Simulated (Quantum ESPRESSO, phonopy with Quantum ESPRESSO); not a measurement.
# KBr (Pm-3m): two roads to the force constants, part 2 of 4

Wanted: force constants of KBr (Pm-3m) by two methods.

Quantum ESPRESSO 7.5; DFT LDA, scalar-relativistic, plane waves, JTH PAW pseudopotentials.

So far. Step 2 (A first look): A gap of 3.5 eV opens on this mesh, so the crystal is taken as an insulator; the start stands at -2.6 GPa. Step 4 (Self-consistent run for the response): The cell stands at 0.01 GPa, close enough for phonons. The relaxed cell has a = 3.833 Å (conventional setting).

### Step 5. Phonons on a q mesh

Linear response treats each wavevector in the unit cell, with no supercell; the 2×2×2 mesh fixes the range of the force constants to be had.

The input, ph.in:

```
phonons
&inputph
   prefix = 'x'
   outdir = './tmp'
   fildyn = 'x.dyn'
   tr2_ph = 1.0d-18
   epsil = .true.
   ldisp = .true.
   nq1 = 2
   nq2 = 2
   nq3 = 2
/
```

Run with:

```console
> OMP_NUM_THREADS=1 mpirun -n 4 ph.x -nk 4 -in ph.in > ph.out
```

Numbers of over 12 decimals in the logs are rounded to 6 here.

The program printed:

```text
[banners, grids, parts of the stress and lines that vanish by symmetry left out]
[banner, memory and clock lines left out]
Program PHONON v.7.5

     ./tmp/x.save/

     file K.upf: wavefunction(s)  3S 4S 3P 4P 0D renormalized
     file Br.upf: wavefunction(s)  4S 0S 4P 0P renormalized

     IMPORTANT: XC functional enforced from input :
     Exchange-correlation= PW
                           (   1   4   0   0   0   0   0)
     Any further DFT definition will be discarded
     Please, verify this is what you really want

     G-vector sticks info

     Check: negative core charge=   -0.000017

     negative rho (up, down):  4.301E-05 0.000E+00
     Reading collected, re-writing distributed wavefunctions in ./tmp/

     Dynamical matrices for ( 2, 2, 2)  uniform grid of q-points
     (   4 q-points):
       N         xq(1)         xq(2)         xq(3)
       1   0.000000000   0.000000000   0.000000000
       2   0.000000000   0.000000000  -0.500000000
[...]
Number and degeneracy of irreps per q-point
       N         xq(1)         xq(2)         xq(3)   N irreps
       1   0.000000000   0.000000000   0.000000000       2
        3   3
       2   0.000000000   0.000000000  -0.500000000       4
[...]
3   0.000000000  -0.500000000  -0.500000000       4
[...]
4  -0.500000000  -0.500000000  -0.500000000       2
        3   3

     Calculation of q =    0.0000000   0.0000000   0.0000000

     phonons

     bravais-lattice index     =            0
     lattice parameter (alat)  =       7.2427  a.u.
     unit-cell volume          =     379.9353 (a.u.)^3
     number of atoms/cell      =            2
     number of atomic types    =            2
     kinetic-energy cut-off    =      40.0000  Ry
     charge density cut-off    =     200.0000  Ry
     convergence threshold     =      1.0E-18
     beta                      =       0.7000
     number of iterations used =            4
     Exchange-correlation= PW
                           (   1   4   0   0   0   0   0)

     celldm(1)=    7.24275  celldm(2)=    0.00000  celldm(3)=    0.00000
     celldm(4)=    0.00000  celldm(5)=    0.00000  celldm(6)=    0.00000

     crystal axes: (cart. coord. in units of alat)
               a(1) = (  1.0000  0.0000  0.0000 )
               a(2) = (  0.0000  1.0000  0.0000 )
               a(3) = (  0.0000  0.0000  1.0000 )

     reciprocal axes: (cart. coord. in units 2 pi/alat)
               b(1) = (  1.0000  0.0000  0.0000 )
               b(2) = (  0.0000  1.0000  0.0000 )
               b(3) = (  0.0000  0.0000  1.0000 )

     Atoms inside the unit cell:

     Cartesian axes

     site n.  atom      mass           positions (alat units)
        1  K      39.0983   tau(    1) = (    0.00000    0.00000    0.00000  )
        2  Br     79.9040   tau(    2) = (    0.50000    0.50000    0.50000  )

     Computing dynamical matrix for
                    q = (   0.0000000   0.0000000   0.0000000 )

     49 Sym.Ops. (with q -> -q+G )

     G cutoff =  265.7521  (  18037 G-vectors)     FFT grid: ( 36, 36, 36)
     G cutoff =  212.6017  (  13037 G-vectors)  smooth grid: ( 30, 30, 30)
     number of k points=    20

     PseudoPot. # 1 for K  read from file:
     ./pseudo/K.upf
     Pseudo is Projector augmented-wave + core cor, Zval =  9.0
     Shape of augmentation charge: SINC**2

     PseudoPot. # 2 for Br read from file:
     ./pseudo/Br.upf
     Pseudo is Projector augmented-wave + core cor, Zval =  7.0
     Shape of augmentation charge: BESSEL

     Mode symmetry, O_h (m-3m)  point group:

     Electric field:
     Dielectric constant
     Born effective charges in two ways

     Atomic displacements:
     There are    2 irreducible representations

     Representation     1      3 modes -  To be done

     Representation     2      3 modes -  To be done

     Alpha used in Ewald sum =   2.0000

     negative rho (up, down):  4.301E-05 0.000E+00

     Electric Fields Calculation

      thresh= 1.000E-02 alpha_mix =  0.700 |ddv_scf|^2 =  2.477E-07

      [... iterations left out ...]
      thresh= 5.036E-10 alpha_mix =  0.700 |ddv_scf|^2 =  3.014E-19

     End of electric fields calculation

          Dielectric constant in cartesian axis

          (       3.147080657       0.000000000       0.000000000 )
          (       0.000000000       3.147080657       0.000000000 )
          (       0.000000000       0.000000000       3.147080657 )

          Effective charges (d Force / dE) in cartesian axis without acoustic sum rule applied (asr)

           atom    1  K     Mean Z*:        1.19606
      Ex  (        1.19606        0.00000        0.00000 )
      Ey  (        0.00000        1.19606        0.00000 )
      Ez  (        0.00000        0.00000        1.19606 )
           atom    2  Br    Mean Z*:       -1.20316
      Ex  (       -1.20316        0.00000        0.00000 )
      Ey  (        0.00000       -1.20316        0.00000 )
      Ez  (        0.00000        0.00000       -1.20316 )

          Effective charges Sum: Mean:       -0.00710
             -0.00710        0.00000        0.00000
              0.00000       -0.00710        0.00000
              0.00000        0.00000       -0.00710

          Effective charges (d Force / dE) in cartesian axis with asr applied:
           atom    1  K     Mean Z*:        1.19961
      E*x (        1.19961        0.00000        0.00000 )
      E*y (        0.00000        1.19961        0.00000 )
      E*z (        0.00000        0.00000        1.19961 )
           atom    2  Br    Mean Z*:       -1.19961
      E*x (       -1.19961        0.00000        0.00000 )
      E*y (        0.00000       -1.19961        0.00000 )
      E*z (        0.00000        0.00000       -1.19961 )

     Representation #   1 modes #   1   2   3

     Self-consistent Calculation

[...]
[... iterations left out ...]
[...]
End of self-consistent calculation

     Convergence has been achieved

     Representation #   2 modes #   4   5   6

     Self-consistent Calculation

[...]
End of self-consistent calculation

     Convergence has been achieved

     Number of q in the star =    1
     List of q in the star:
[...]
Dielectric constant in cartesian axis

          (       3.147080657       0.000000000       0.000000000 )
          (       0.000000000       3.147080657       0.000000000 )
          (       0.000000000       0.000000000       3.147080657 )

          Effective charges (d Force / dE) in cartesian axis without acoustic sum rule applied (asr)

           atom    1  K     Mean Z*:        1.19606
      Ex  (        1.19606        0.00000        0.00000 )
      Ey  (        0.00000        1.19606        0.00000 )
      Ez  (        0.00000        0.00000        1.19606 )
           atom    2  Br    Mean Z*:       -1.20316
      Ex  (       -1.20316        0.00000        0.00000 )
      Ey  (        0.00000       -1.20316        0.00000 )
      Ez  (        0.00000        0.00000       -1.20316 )

          Effective charges Sum: Mean:       -0.00710
             -0.00710        0.00000        0.00000
              0.00000       -0.00710        0.00000
              0.00000        0.00000       -0.00710

          Effective charges (d Force / dE) in cartesian axis with asr applied:
           atom    1  K     Mean Z*:        1.19961
      E*x (        1.19961        0.00000        0.00000 )
      E*y (        0.00000        1.19961        0.00000 )
      E*z (        0.00000        0.00000        1.19961 )
           atom    2  Br    Mean Z*:       -1.19961
      E*x (       -1.19961        0.00000        0.00000 )
      E*y (        0.00000       -1.19961        0.00000 )
      E*z (        0.00000        0.00000       -1.19961 )

          Effective charges (d P / du) in cartesian axis

           atom      1K
      Px  (        1.19606        0.00000        0.00000 )
      Py  (        0.00000        1.19606        0.00000 )
      Pz  (        0.00000        0.00000        1.19606 )
           atom      2Br
      Px  (       -1.20316        0.00000        0.00000 )
      Py  (        0.00000       -1.20316        0.00000 )
      Pz  (        0.00000        0.00000       -1.20316 )

     Diagonalizing the dynamical matrix

     q = (    0.000000000   0.000000000   0.000000000 )

 **************************************************************************
     freq (    1) =       0.044655 [THz] =       1.489532 [cm-1]
     freq (    2) =       0.044655 [THz] =       1.489532 [cm-1]
     freq (    3) =       0.044655 [THz] =       1.489532 [cm-1]
     freq (    4) =       3.185655 [THz] =     106.261998 [cm-1]
     freq (    5) =       3.185655 [THz] =     106.261998 [cm-1]
     freq (    6) =       3.185655 [THz] =     106.261998 [cm-1]
 **************************************************************************

     Mode symmetry, O_h (m-3m)  point group:

     freq (   1-   3) =          1.5  [cm-1]   --> T_1u G_15  G_4- I
     freq (   4-   6) =        106.3  [cm-1]   --> T_1u G_15  G_4- I

     Calculation of q =    0.0000000   0.0000000  -0.5000000
     [... set-up and bands at k+q left out ...]

     Mode symmetry, D_4h(4/mmm) point group:

     Atomic displacements:
     There are    4 irreducible representations

[...]
Message from routine init_vloc:
     Interpolation table for Vloc re-allocated

     Alpha used in Ewald sum =   2.0000

     negative rho (up, down):  4.301E-05 0.000E+00

     Representation #   1 mode #   1

[...]
Convergence has been achieved

     Representation #   2 modes #   2   3

[...]
Convergence has been achieved

     Representation #   3 mode #   4

[...]
Convergence has been achieved

     Representation #   4 modes #   5   6

[...]
Convergence has been achieved

     Number of q in the star =    3
     List of q in the star:
[...]
Diagonalizing the dynamical matrix

     q = (    0.000000000   0.000000000  -0.500000000 )

[...]
freq (    1) =       1.732553 [THz] =      57.791760 [cm-1]
     freq (    2) =       1.732553 [THz] =      57.791760 [cm-1]
     freq (    3) =       2.443006 [THz] =      81.489912 [cm-1]
     freq (    4) =       2.443006 [THz] =      81.489912 [cm-1]
     freq (    5) =       3.314497 [THz] =     110.559706 [cm-1]
     freq (    6) =       4.706465 [THz] =     156.990761 [cm-1]
[...]
Mode symmetry, D_4h(4/mmm) point group:

     freq (   1-   2) =         57.8  [cm-1]   --> E_g  X_5  M_5
     freq (   3-   4) =         81.5  [cm-1]   --> E_u  X_5' M_5'
     freq (   5-   5) =        110.6  [cm-1]   --> A_1g X_1  M_1
     freq (   6-   6) =        157.0  [cm-1]   --> A_2u X_4' M_4'

     Calculation of q =    0.0000000  -0.5000000  -0.5000000
     [... set-up and bands at k+q left out ...]

     Mode symmetry, D_4h(4/mmm) point group:

     Atomic displacements:
     There are    4 irreducible representations

[...]
Alpha used in Ewald sum =   2.0000

     negative rho (up, down):  4.301E-05 0.000E+00

     Representation #   1 mode #   1

[...]
Convergence has been achieved

     Representation #   2 mode #   2

[...]
Convergence has been achieved

     Representation #   3 modes #   3   4

[...]
Convergence has been achieved

     Representation #   4 modes #   5   6

[...]
Convergence has been achieved

     Number of q in the star =    3
     List of q in the star:
[...]
3  -0.500000000   0.000000000  -0.500000000

     Diagonalizing the dynamical matrix

     q = (    0.000000000  -0.500000000  -0.500000000 )

[...]
freq (    1) =       1.479333 [THz] =      49.345226 [cm-1]
     freq (    2) =       2.285173 [THz] =      76.225181 [cm-1]
     freq (    3) =       2.564151 [THz] =      85.530885 [cm-1]
     freq (    4) =       2.564151 [THz] =      85.530885 [cm-1]
     freq (    5) =       3.905883 [THz] =     130.286220 [cm-1]
     freq (    6) =       3.905883 [THz] =     130.286220 [cm-1]
[...]
Mode symmetry, D_4h(4/mmm) point group:

     freq (   1-   1) =         49.3  [cm-1]   --> B_1u X_2' M_2'
     freq (   2-   2) =         76.2  [cm-1]   --> A_2u X_4' M_4'
     freq (   3-   4) =         85.5  [cm-1]   --> E_u  X_5' M_5'
     freq (   5-   6) =        130.3  [cm-1]   --> E_u  X_5' M_5'

     Calculation of q =   -0.5000000  -0.5000000  -0.5000000
     [... set-up and bands at k+q left out ...]

     Mode symmetry, O_h (m-3m)  point group:

     Atomic displacements:
     There are    2 irreducible representations

     Representation     1      3 modes -  To be done

     Representation     2      3 modes -  To be done

     Alpha used in Ewald sum =   2.0000

     negative rho (up, down):  4.301E-05 0.000E+00

     Representation #   1 modes #   1   2   3

     Self-consistent Calculation

[...]
[... iterations left out ...]
[...]
End of self-consistent calculation

     Convergence has been achieved

     Representation #   2 modes #   4   5   6

     Self-consistent Calculation

      thresh= 1.000E-02 alpha_mix =  0.700 |ddv_scf|^2 =  2.082E-06

      [... iterations left out ...]
      thresh= 2.603E-10 alpha_mix =  0.700 |ddv_scf|^2 =  8.122E-21

     End of self-consistent calculation

     Convergence has been achieved

     Number of q in the star =    1
     List of q in the star:
          1  -0.500000000  -0.500000000  -0.500000000

     Diagonalizing the dynamical matrix

     q = (   -0.500000000  -0.500000000  -0.500000000 )

 **************************************************************************
     freq (    1) =       2.892522 [THz] =      96.484150 [cm-1]
     freq (    2) =       2.892522 [THz] =      96.484150 [cm-1]
     freq (    3) =       2.892522 [THz] =      96.484150 [cm-1]
     freq (    4) =       3.527660 [THz] =     117.670079 [cm-1]
     freq (    5) =       3.527660 [THz] =     117.670079 [cm-1]
     freq (    6) =       3.527660 [THz] =     117.670079 [cm-1]
 **************************************************************************

     Mode symmetry, O_h (m-3m)  point group:

     freq (   1-   3) =         96.5  [cm-1]   --> T_2g G_25' G_5+
     freq (   4-   6) =        117.7  [cm-1]   --> T_1u G_15  G_4-
```

The job ended after 97 s (4 MPI ranks of Intel Xeon 6975P-C (Granite Rapids), shared host; 6.4 min of CPU time).

Numbers from this step:

```yaml
miss_of_the_charge_sum_rule: 0.007100 e
largest_acoustic_frequency_at_the_zone_centre_before_the_sum_rule: 1.49 cm⁻¹
highest_optical_zone_centre_mode_no_lo_to_term: 106.3 cm⁻¹
lowest_optical_zone_centre_mode: 106.3 cm⁻¹
mean_high_frequency_dielectric_constant: 3.147
largest_born_charge_in_size_third_of_the_trace: 1.203 e
lowest_mode_on_the_q_mesh_acoustic_ones_at_the_zone_centre_apart: 49.35 cm⁻¹
```

Frequencies (cm⁻¹) at each irreducible wavevector; negative means imaginary. Frequencies by wavevector:

```
 q (fractions)  star  mode 1  mode 2  mode 3  mode 4  mode 5  mode 6
         0 0 0     1    1.49    1.49    1.49   106.3   106.3   106.3
      0 0 -0.5     3   57.79   57.79   81.49   81.49   110.6     157
   0 -0.5 -0.5     3   49.35   76.23   85.53   85.53   130.3   130.3
-0.5 -0.5 -0.5     1   96.48   96.48   96.48   117.7   117.7   117.7
```

Born charge (rows field, columns displacement), before the sum rule (e), principal values of the symmetric part by kind of site:

```
atom  atoms with these values    low  middle   high   mean
  K1                        1   1.20    1.20   1.20   1.20
 Br2                        1  -1.20   -1.20  -1.20  -1.20
```

In full for Br2:

```
-1.20  0.00  0.00
 0.00 -1.20  0.00
 0.00  0.00 -1.20
```

High-frequency dielectric tensor:

```
3.15 0.00 0.00
0.00 3.15 0.00
0.00 0.00 3.15
```

The acoustic modes at Γ come out as far as 1.5 cm⁻¹ from zero, where they should vanish, a small numerical error; the Born charges miss their sum rule by 0.0071 e, which is good.

### Step 6. Force constants in real space

The dynamical matrices of the mesh are Fourier-transformed to force constants in real space, after the long-range dipole part is taken out.

The input, q2r.in:

```
&input
   fildyn = 'x.dyn'
   zasr = 'crystal'
   flfrc = 'x.fc'
/
```

Run with:

```console
> q2r.x < q2r.in > q2r.out
```

The program printed:

```text
[banners, grids, parts of the stress and lines that vanish by symmetry left out]
[banner, memory and clock lines left out]
Program Q2R v.7.5

  reading grid info from file x.dyn0

  reading force constants from file x.dyn1
 macroscopic fields = T
   3.14708   0.00000   0.00000
   0.00000   3.14708   0.00000
[...]
na=            1
[...]
na=            2
[...]
0.00000  -1.20316   0.00000
   0.00000   0.00000  -1.20316
  Norm of the difference between old and new effective charges:    0.00870146
  alpha Ewald:    1.328760
  nqs=            1
 q=   0.00000000  0.00000000  0.00000000
  reading force constants from file x.dyn2
  alpha Ewald:    1.328760
  nqs=            3
 q=   0.00000000  0.00000000 -0.50000000
[...]
reading force constants from file x.dyn3
  alpha Ewald:    1.328760
  nqs=            3
[...]
q=  -0.50000000  0.00000000 -0.50000000
  reading force constants from file x.dyn4
  alpha Ewald:    1.328760
  nqs=            1
 q=  -0.50000000 -0.50000000 -0.50000000

      q-space grid ok, #points =    8

      fft-check success (sum of imaginary terms < 10^-12)
```

It took 0.69 s on 1 thread.

### Step 7. Dispersion

From the force constants any wavevector is cheap; points of the mesh come back as solved, but for the sum rule and, in polar crystals, the LO-TO term at Γ; the rest is interpolation.

The input, matdyn.in:

```
&input
   asr = 'crystal'
   flfrc = 'x.fc'
   flfrq = 'x.freq'
   flvec = 'x.modes'
   q_in_band_form = .true.
   q_in_cryst_coord = .true.
/
8
  0.0000000   0.0000000   0.0000000  12  ! GAMMA
  0.0000000   0.5000000   0.0000000  12  ! X
  0.5000000   0.5000000   0.0000000  12  ! M
  0.0000000   0.0000000   0.0000000  12  ! GAMMA
  0.5000000   0.5000000   0.5000000  12  ! R
  0.0000000   0.5000000   0.0000000   1  ! X
  0.5000000   0.5000000   0.5000000  12  ! R
  0.5000000   0.5000000   0.0000000   1  ! M
```

Run with:

```console
> matdyn.x -in matdyn.in > matdyn.out
```

The program printed:

```text
[banner, memory and clock lines left out]
Program MATDYN v.7.5

 mass for atomic type   1 not given; uses mass from file x.fc
 mass for atomic type   2 not given; uses mass from file x.fc
 Norm of the difference between old and new effective charges:    4.254e-17

 Norm of the difference between old and new force-constants:   1.29784e-05
```

Wall time 0.7 s (1 thread).

Read from the output:

- lowest frequency on the path: 0 cm⁻¹

Matdyn.x, sum rule crystal. The phonon branches at the labelled points (cm⁻¹):

```
    point  branch 1  branch 2  branch 3  branch 4  branch 5  branch 6
        Γ         0         0         0       106       106       163
        X        58        58        82        82       111       157
        M        49        76        86        86       130       130
        Γ         0         0         0       106       106       163
        R        96        96        96       118       118       118
        X        58        58        82        82       111       157
jump to R        96        96        96       118       118       118
        M        49        76        86        86       130       130
```

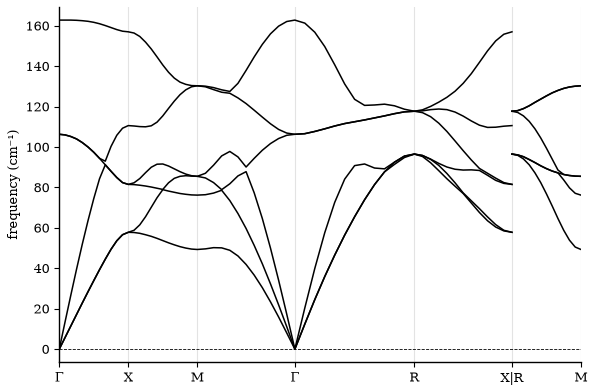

Phonon branches along the path.

All branches are real along the path.

[end of part 2 of 4]

[Host names and launcher messages were left out of these logs when they were recorded.]

[Logs are printed without paths, hosts, clocks, repeated set-up lines and the standing remarks that a program may print on its own settings, such as how far it seeks lower states.]

[Hosts, paths, dates, database ids (printed as entryN), source tags and the programs' standing remarks are cut or masked in the printed files.]
